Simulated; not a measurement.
# The valence band of EuAgSeF as photoemission sees it, part 4 of 5

Wanted: projected DOS of EuAgSeF, weighted into photoemission and X-ray emission spectra, at several levels of theory.

DFT, PBEsol, plane-wave PAW, default files, scalar-relativistic (the session's first sound run).

So far, absolute magnetization (μB): step 2 (the base run, PBEsol) 14.1; step 3 (with spin–orbit coupling, PBEsol spin-orbit) 14.0; step 4 (antiparallel moments, PBEsol+U) 14.2; step 5 (with a Hubbard U, PBEsol+U) 14.2.

**6. With r²SCAN**

This step: DFT, r2SCAN, plane-wave PAW, default files, scalar-relativistic.

The run is repeated with r²SCAN on the same cell, to see how much the levels hang on the functional.

Input file input.yaml:

```yaml
crystal:
  lattice:
    - [4.15427, 0.0, 0.0]
    - [0.0, 4.15427, 0.0]
    - [0.0, 0.0, 9.2183]
  atoms:
    - { symbol: Eu, position: [0.0, 0.5, 0.65242], spin: 7.0 }
    - { symbol: Eu, position: [0.5, 0.0, 0.34758], spin: 7.0 }
    - { symbol: Ag, position: [0.5, 0.5, 0.0] }
    - { symbol: Ag, position: [0.0, 0.0, 0.0] }
    - { symbol: Se, position: [0.5, 0.0, 0.8032] }
    - { symbol: Se, position: [0.0, 0.5, 0.1968] }
    - { symbol: F, position: [0.5, 0.5, 0.5] }
    - { symbol: F, position: [0.0, 0.0, 0.5] }
magnetization:
  spin_polarized: true
kpoints:
  mp_grid: { grid: [6, 6, 4] }
  band_path:
    path:
      - [[0.0, 0.0, 0.0], [0.0, 0.5, 0.0], [0.5, 0.5, 0.0], [0.0, 0.0, 0.0], [0.0, 0.0, 0.5], [0.0, 0.5, 0.5], [0.5, 0.5, 0.5], [0.0, 0.0, 0.5]]
      - [[0.0, 0.5, 0.0], [0.0, 0.5, 0.5]]
      - [[0.5, 0.5, 0.0], [0.5, 0.5, 0.5]]
    npoints: 10
scf:
  occupations: { method: fermi_dirac, width: 0.02 }
  n_extra_bands: 20
hamiltonian:
  xc: r2scan
  pseudopotentials: { kind: paw }
output:
  forces: true
  stress: true
  dos:
    projected: true
    de: 0.05
    e_range: [-28, 12]
    nscf_kmesh: { grid: [10, 10, 6] }
  fatbands: true
```

Started as:

```console
$ dft run input.yaml --threads 4 --pin off --max-ram 8192MiB --backend cpu --events-out ev --progress --plain --runs-dir out
```

Numbers of over 12 decimals in the logs are rounded to 6 here.

Output:

```text
[...]
Crystal: 8 atoms, lattice volume = 159.089 Å³
Basis set: ecut = 500 eV, 4065 PW (Γ), exchange–correlation on 128×128×288 points (64 copies of the dense FFT grid, shifted against one another)
Bands: 79, of which v1, the nominal top of the filled ones, is band 59 counted from 1 (58 counted from 0)
Symmetry: 16 space group operations
[...]
k-points: 30 of 144
[...]
Starting moments: Σ|m| = 14 μB on 2 of 8 sites
[...]
SCF iter   1: F=—  HF=-45359.660170 eV  |F-HF|=—  |Δ(HF+E_count)|=         —  Δρ=6.90e-2 (↑6.90e-2 ↓5.60e-2)  dr2=3.12e1  dr2_τ=9.55e-2  dr2_m=8.81e-1  M=13.522 μB ∫|m|=13.808 μB  β_m=1.00  ethr=3.10e-3  ⟨swp⟩=6.0  Hψ=15934  notcnv=0  defer=8
[...]
SCF iter  20: F=-45355.909635 eV  HF=-45355.909635 eV  |F-HF|=3.09e-9  |Δ(HF+E_count)|=   1.15e-7  Δρ=3.79e-6 (↑3.79e-6 ↓2.23e-6)  dr2=4.39e-8  dr2_τ=3.26e-10  dr2_m=2.44e-9  M=13.985 μB ∫|m|=14.169 μB  ethr=4.43e-11  ⟨swp⟩=10.7  Hψ=22057  notcnv=0
SCF 1 converged in 20 iterations: F = -45355.909635 eV  dr2 = 4.39e-8
[...]
this state was not tested for a lower state beside it, because the mixer in use, unlike msr1, does not test its closes by its own steps (another_mixer; see scf.mixing.algorithm and scf.lower_state_search)
[...]
SCF converged after 20 iterations
Magnetization: 13.9847 μB (65.9923 up, 52.0077 down)
Absolute magnetization: 14.1686 μB (∫|ρ↑−ρ↓|, with the PAW one-centre terms)
[...]
Per-site moments (μB) at R_I (Å): [(6.741856, 1.034435), (6.741856, 1.034435), (0.00241274, 1.137608), (0.00241274, 1.137608), (-0.016974, 1.137608), (-0.016974, 1.137608), (-0.010507, 1.034435), (-0.010507, 1.034435)]
Free energy (F): -45355.909635 eV
[...]
Internal energy: -45355.906416 eV  (E = F + TS)
E sigma→0 (E₀):  -45355.908025 eV
Entropy (-TS):   -0.003220 eV (-0.402 meV/atom)
Fermi energy:    12.838473 eV
[...]
--- Forces (eV/Å), atoms counted from 1 ---
  atom   1  Eu     0.00000000     0.00000000     0.04457783
  atom   2  Eu     0.00000000     0.00000000    -0.04457783
  atom   3  Ag     0.00000000     0.00000000     0.00000000
  atom   4  Ag     0.00000000     0.00000000     0.00000000
  atom   5  Se     0.00000000     0.00000000    -0.34134298
  atom   6  Se     0.00000000     0.00000000     0.34134298
  atom   7  F      0.00000000     0.00000000     0.00000000
  atom   8  F      0.00000000     0.00000000     0.00000000
  max |Σ_I F_I| component: 6.94e-18 eV/Å
--- Stress (GPa, compression-positive) ---
       -0.474736       0.000000       0.000000
        0.000000      -0.474736       0.000000
        0.000000       0.000000       0.422539
  P = ⅓ Tr σ = -0.1756 GPa (-1.756 kbar)
--- Band table (eV; the first three rows and the last of 60) ---
  k-point 0 ↑: bands = [... 55 lower, 12.5904, 12.6318, 12.6318, 12.6390, 12.6391, 12.6391, 12.6804, 12.6804, ... 16 higher]
  k-point 1 ↑: bands = [... 55 lower, 12.6003, 12.6357, 12.6357, 12.6396, 12.6422, 12.6422, 12.6875, 12.6875, ... 16 higher]
  k-point 2 ↑: bands = [... 55 lower, 12.6378, 12.6378, 12.6402, 12.6456, 12.6456, 12.6704, 12.6993, 12.7070, ... 16 higher]
  k-point 29 ↓: bands = [... 55 lower, 15.6261, 17.0161, 17.0161, 17.7783, 17.7783, 18.4651, 18.4651, 18.9125, ... 16 higher]
```

Run time: 2.4 min. Hardware: 4 threads of Arm Neoverse V1, shared host; peak memory 1.8 GiB; 9.3 min of CPU time.

This step gave:

| Item | Value |
| --- | --- |
| free energy | -45355.9096 eV |
| energy at zero smearing | -45355.9080 eV |
| smearing term TS | 0.003220 eV |
| Fermi energy | 12.84 eV |
| magnetization | 13.98 μB |
| absolute magnetization | 14.17 μB |
| site moments | 6.742, 6.742, 0.002413, 0.002413, -0.01697, -0.01697, -0.01051, -0.01051 μB |
| pressure | -0.1756 GPa |
| share of occupied states in no projected shell | 0.0037 of the occupied states in the window |
| DOS at the Fermi level | 2.223 states/eV/cell |

The electronic bands at the labelled points (eV, zero at the Fermi level; # counts the bands kept):

```
    point  up #34  up #35  up #36  up #37  down #21  down #23  down #24  down #25
        Γ   -0.16   -0.14   -0.09   -0.09     -1.84     -0.20      1.82      2.04
        X   -0.12   -0.11   -0.11    0.91     -2.44      1.12      1.12      2.69
        M   -0.15   -0.07   -0.07    1.32     -3.31      1.69      1.69      2.79
        Γ   -0.16   -0.14   -0.09   -0.09     -1.84     -0.20      1.82      2.04
        Z   -0.14   -0.12   -0.12    0.14     -1.87      0.37      1.74      1.76
        R   -0.12   -0.11   -0.11    1.01     -2.43      1.16      1.16      2.73
        A   -0.16   -0.07   -0.07    1.61     -3.31      1.94      1.94      2.78
        Z   -0.14   -0.12   -0.12    0.14     -1.87      0.37      1.74      1.76
jump to X   -0.12   -0.11   -0.11    0.91     -2.44      1.12      1.12      2.69
        R   -0.12   -0.11   -0.11    1.01     -2.43      1.16      1.16      2.73
jump to M   -0.15   -0.07   -0.07    1.32     -3.31      1.69      1.69      2.79
        A   -0.16   -0.07   -0.07    1.61     -3.31      1.94      1.94      2.78
```

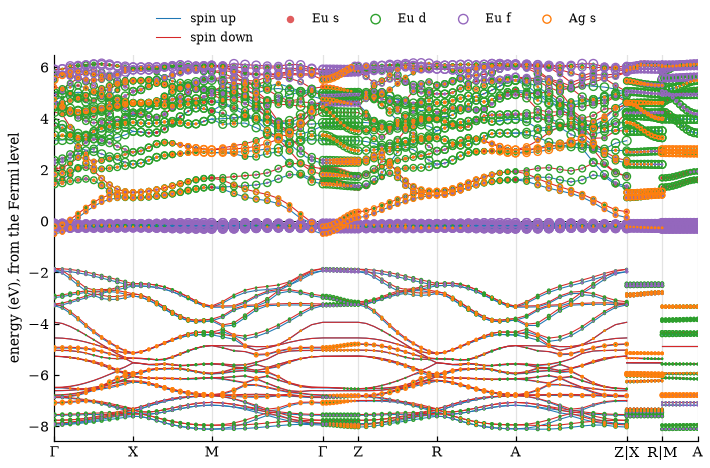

Electronic bands along the path; the two colours are the two spins; dots are coloured as in the legend, and their area grows with the weight.

The DOS has structure finer than the step of the table below, so its rows give means over 2 eV, whole bins alone (the curve runs from -28.0 to 4.42 eV). Peaks (eV: height): total -27.1: 20.8, -21.2: 27.0, -14.4: 22.6, -0.2: 79.6; Ag 4d -6.1: 8.94, -5.8: 10.8, -5.6: 11.4, -5.0: 9.97; Eu 4f -0.2: 78.1; F 2p -7.5: 12.8, -6.9: 8.23; Se 4p -6.1: 2.44, -5.8: 2.53, -4.5: 2.56, -2.6: 4.68.

* holds the states left over by the projection beside any projected weight of its own, shared among the starred shells. DOS against E, zero at the Fermi level; means over each step; 7 of 13 lines; values in states/eV/cell:

| E (eV) | total | Ag 4d | Eu 4f | F 2p | Se 4p | Eu 5d | Ag 5s |
| --- | --- | --- | --- | --- | --- | --- | --- |
| -26 | 0.806 | 1.5e-5 | 0.00282 | 1.9e-4 | 4.7e-4 | 0.0584 | 2.8e-4 |
| -24 | 0 | 0 | 0 | 0 | 0 | 0 | 0 |
| -22 | 2.31 | 2.8e-4 | 2.1e-4 | 0.0207 | 0.00666 | 0.00785 | 0.00163 |
| -20 | 0.693 | 7.8e-5 | 0 | 0.00173 | 0.00229 | 0.00110 | 2.4e-4 |
| -18 | 3.00 | 7.5e-4 | 3.6e-4 | 0.0400 | 0.0148 | 0.0145 | 0.00397 |
| -16 | 0 | 0 | 0 | 0 | 0 | 0 | 0 |
| -14 | 2.00 | 0.0497 | 0.00248 | 9.4e-4 | 0.00680 | 0.134 | 0.0918 |
| -12 | 0 | 0 | 0 | 0 | 0 | 0 | 0 |
| -10 | 0 | 0 | 0 | 0 | 0 | 0 | 0 |
| -8 | 5.03 | 0.0930 | 0.0308 | 4.25 | 0.133 | 0.342 | 0.0199 |
| -6 | 10.5 | 6.97 | 0.0212 | 1.18 | 1.61 | 0.169 | 0.335 |
| -4 | 4.06 | 2.15 | 0.0151 | 0.0367 | 1.46 | 0.173 | 0.0976 |
| -2 | 2.46 | 0.620 | 0.0305 | 0.0297 | 1.53 | 0.151 | 0.00986 |
| 0 | 7.48 | 0.0111 | 6.89 | 0.0306 | 0.146 | 0.133 | 0.146 |
| 2 | 3.24 | 0.0513 | 0.0480 | 0.0508 | 0.212 | 1.47 | 0.618 |

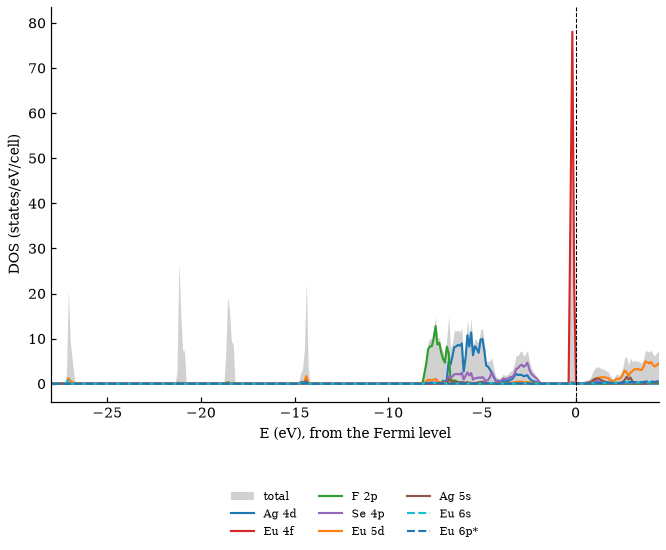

DOS, plotted against E.

The two runs compared:

```
                               quantity  this run  base run  difference
DOS at the Fermi level (states/eV/cell)    2.2225    7.6471       -5.42
```

**7. With LDA**

This step: DFT, LDA, plane-wave PAW, default files, scalar-relativistic.

The run is repeated with LDA on the same cell, to see how much the levels hang on the functional.

input.yaml: that of step 6 with these lines changed.

```diff
@@ -28,3 +28,3 @@
 hamiltonian:
-  xc: r2scan
+  xc: lda
   pseudopotentials: { kind: paw }
```

Output:

```text
[...]
Crystal: 8 atoms, lattice volume = 159.089 Å³
Basis set: ecut = 420 eV, 3071 PW (Γ)
Bands: 79, of which v1, the nominal top of the filled ones, is band 59 counted from 1 (58 counted from 0)
Symmetry: 16 space group operations
[...]
k-points: 30 of 144
[...]
Starting moments: Σ|m| = 14 μB on 2 of 8 sites
[...]
SCF iter   1: F=—  HF=-44417.912103 eV  |F-HF|=—  |Δ(HF+E_count)|=         —  Δρ=7.85e-2 (↑7.85e-2 ↓6.73e-2)  dr2=4.33e1  dr2_m=6.49e-1  M=13.402 μB ∫|m|=13.678 μB  β_m=0.30  ethr=3.10e-3  ⟨swp⟩=6.1  Hψ=15620  notcnv=0  defer=16
[...]
SCF iter  17: F=-44411.891267 eV  HF=-44411.891267 eV  |F-HF|=5.30e-8  |Δ(HF+E_count)|=   7.19e-9  Δρ=4.51e-6 (↑4.51e-6 ↓4.88e-7)  dr2=4.55e-8  dr2_m=7.53e-9  M=13.948 μB ∫|m|=14.056 μB  ethr=1.93e-11  ⟨swp⟩=10.2  Hψ=22370  notcnv=0
SCF 1 converged in 17 iterations: F = -44411.891267 eV  dr2 = 4.55e-8
[...]
SCF converged after 17 iterations
Magnetization: 13.9478 μB (65.9739 up, 52.0261 down)
Absolute magnetization: 14.0572 μB (∫|ρ↑−ρ↓|, with the PAW one-centre terms)
[...]
Per-site moments (μB) at R_I (Å): [(6.658983, 1.034435), (6.658983, 1.034435), (0.00699928, 1.137608), (0.00699928, 1.137608), (-0.00568328, 1.137608), (-0.00568328, 1.137608), (-0.00270962, 1.034435), (-0.00270962, 1.034435)]
Free energy (F): -44411.891267 eV
[...]
Internal energy: -44411.885217 eV  (E = F + TS)
E sigma→0 (E₀):  -44411.888242 eV
Entropy (-TS):   -0.006050 eV (-0.756 meV/atom)
Fermi energy:    12.511129 eV
[...]
--- Forces (eV/Å), atoms counted from 1 ---
  atom   1  Eu     0.00000000     0.00000000    -0.07118240
  atom   2  Eu     0.00000000     0.00000000     0.07118240
  atom   3  Ag     0.00000000     0.00000000     0.00000000
  atom   4  Ag     0.00000000     0.00000000     0.00000000
  atom   5  Se     0.00000000     0.00000000    -0.13156954
  atom   6  Se     0.00000000     0.00000000     0.13156954
  atom   7  F      0.00000000     0.00000000    -0.00000000
  atom   8  F      0.00000000     0.00000000     0.00000000
  max |Σ_I F_I| component: 0.00e0 eV/Å
--- Stress (GPa, compression-positive) ---
       -6.402805       0.000000       0.000000
        0.000000      -6.402805       0.000000
        0.000000       0.000000      -5.272501
  P = ⅓ Tr σ = -6.0260 GPa (-60.260 kbar)
--- Band table (eV; the first three rows and the last of 60) ---
  k-point 0 ↑: bands = [... 55 lower, 12.2795, 12.3215, 12.3215, 12.3517, 12.3546, 12.3546, 12.3589, 12.3805, ... 16 higher]
  k-point 1 ↑: bands = [... 55 lower, 12.2790, 12.3328, 12.3328, 12.3524, 12.3557, 12.3557, 12.3652, 12.3828, ... 16 higher]
  k-point 2 ↑: bands = [... 55 lower, 12.2982, 12.3439, 12.3439, 12.3531, 12.3573, 12.3573, 12.3840, 12.4107, ... 16 higher]
  k-point 29 ↓: bands = [... 55 lower, 14.9568, 16.0183, 16.0183, 16.4366, 16.4366, 16.6873, 16.6873, 16.8234, ... 16 higher]
```

Elapsed: 81 s, on 4 threads; peak memory 1.3 GiB.

Numbers from this step:

| Item | Value |
| --- | --- |
| free energy | -44411.8913 eV |
| energy at zero smearing | -44411.8882 eV |
| smearing term TS | 0.006050 eV |
| Fermi energy | 12.51 eV |
| magnetization | 13.95 μB |
| absolute magnetization | 14.06 μB |
| site moments | 6.659, 6.659, 0.006999, 0.006999, -0.005683, -0.005683, -0.002710, -0.002710 μB |
| pressure | -6.026 GPa |
| share of occupied states in no projected shell | 0.0042 of the occupied states in the window |
| DOS at the Fermi level | 8.265 states/eV/cell |

The electronic bands at the labelled points (eV, zero at the Fermi level; # counts the bands kept):

| point | up #34 | up #35 | up #36 | up #37 | down #21 | down #23 | down #24 | down #25 |
| --- | --- | --- | --- | --- | --- | --- | --- | --- |
| Γ | -0.11 | -0.11 | -0.05 | -0.05 | -1.53 | -0.65 | 1.39 | 1.61 |
| X | -0.10 | -0.07 | -0.07 | 0.68 | -2.13 | 0.82 | 0.82 | 2.24 |
| M | -0.11 | -0.06 | -0.06 | 1.09 | -2.94 | 1.37 | 1.37 | 2.46 |
| Γ | -0.11 | -0.11 | -0.05 | -0.05 | -1.53 | -0.65 | 1.39 | 1.61 |
| Z | -0.09 | -0.08 | -0.08 | -0.05 | -1.56 | 0.06 | 1.17 | 1.27 |
| R | -0.10 | -0.07 | -0.07 | 0.77 | -2.12 | 0.85 | 0.85 | 2.27 |
| A | -0.12 | -0.06 | -0.06 | 1.38 | -2.94 | 1.62 | 1.62 | 2.45 |
| Z | -0.09 | -0.08 | -0.08 | -0.05 | -1.56 | 0.06 | 1.17 | 1.27 |
| jump to X | -0.10 | -0.07 | -0.07 | 0.68 | -2.13 | 0.82 | 0.82 | 2.24 |
| R | -0.10 | -0.07 | -0.07 | 0.77 | -2.12 | 0.85 | 0.85 | 2.27 |
| jump to M | -0.11 | -0.06 | -0.06 | 1.09 | -2.94 | 1.37 | 1.37 | 2.46 |
| A | -0.12 | -0.06 | -0.06 | 1.38 | -2.94 | 1.62 | 1.62 | 2.45 |

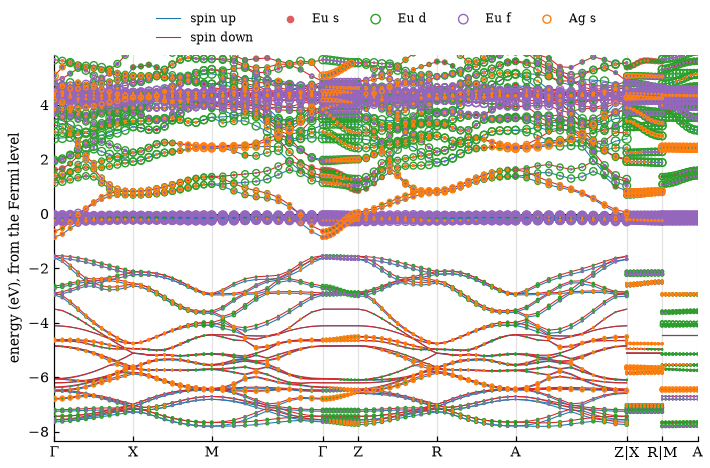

Electronic bands along the path; the two colours are the two spins; dots are coloured as in the legend, and their area grows with the weight.

The two runs compared:

| quantity | this run | base run | difference |
| --- | --- | --- | --- |
| DOS at the Fermi level (states/eV/cell) | 8.2655 | 7.6471 | 0.618 |

Of the bands kept, 2 cross the Fermi level on this path, both spins counted.

**8. Other settings**

This step: DFT, PBEsol, plane-wave PAW, default files, scalar-relativistic; changed: hamiltonian.pseudopotentials = {"kind": "nc"}.

Other settings are tried.

input.yaml, the sections that differ from step 7:

```yaml
kpoints:
  mp_grid: { grid: [6, 6, 4] }
hamiltonian:
  xc: pbesol
  pseudopotentials: { kind: nc }
output:
  forces: true
  stress: true
  dos:
    projected: true
    de: 0.05
    e_range: [-28, 12]
    nscf_kmesh: { grid: [10, 10, 6] }
# crystal, magnetization, scf: as in step 7
```

Output:

```text
Error: no pseudopotential record for Eu at <dir> Nothing was run.
  By this build's list the table `kind: nc`, `accuracy: standard` of `hamiltonian.pseudopotentials` has no Eu in this build's library.
Fix: name a record of your own for Eu alone.
  For PBEsol this build's library has no other record for Eu that a `kind: nc` deck can take. What follows is what a deck of another `kind` or functional would find; either is another calculation.
  For LDA (`xc_functional: lda` under `hamiltonian.pseudopotentials`) it has Eu under
    kind: paw      source: jth
  For PBE (`xc_functional: pbe` under `hamiltonian.pseudopotentials`) it has Eu under
    kind: nc       accuracy: lanthanide_3plus (`lanthanide_3plus` for 3+ ions alone)
    kind: paw      source: dft or jth, or accuracy: standard or stringent (the limits of `source: dft`: that key's Limitations)
  To change Eu alone, name a record of the deck's `kind` under `hamiltonian.pseudopotentials.paw`, as `Eu: <path>` (`python -m dft.pseudopotential add <file.upf> <file.paw>` makes one from a UPF file).
  `python` is the interpreter of the environment that holds the engine's wheel, or a checkout's `.venv/bin/python`.
```

Wall time 0.04 s (4 threads); peak memory 0.065 GiB.

The run ended with an error.

The program's message: “Error: no pseudopotential record for Eu at <dir> Nothing was run.”

(Part 4 of 5 ends here.)

[Logs are printed without paths, hosts, clocks, repeated set-up lines and the standing remarks that a program may print on its own settings, such as how far it seeks lower states.]

[Hosts, paths, dates, database ids (printed as entryN), source tags and the programs' standing remarks are cut or masked in the printed files.]

[Maps of the electrostatic potential energy from the program leave out the sawtooth potential of an applied field or a dipole correction, so their vacuum need not be flat; work functions include it.]

[Peak lists hold at most the 14 tallest peaks of each spectrum; further lines can be left out.]
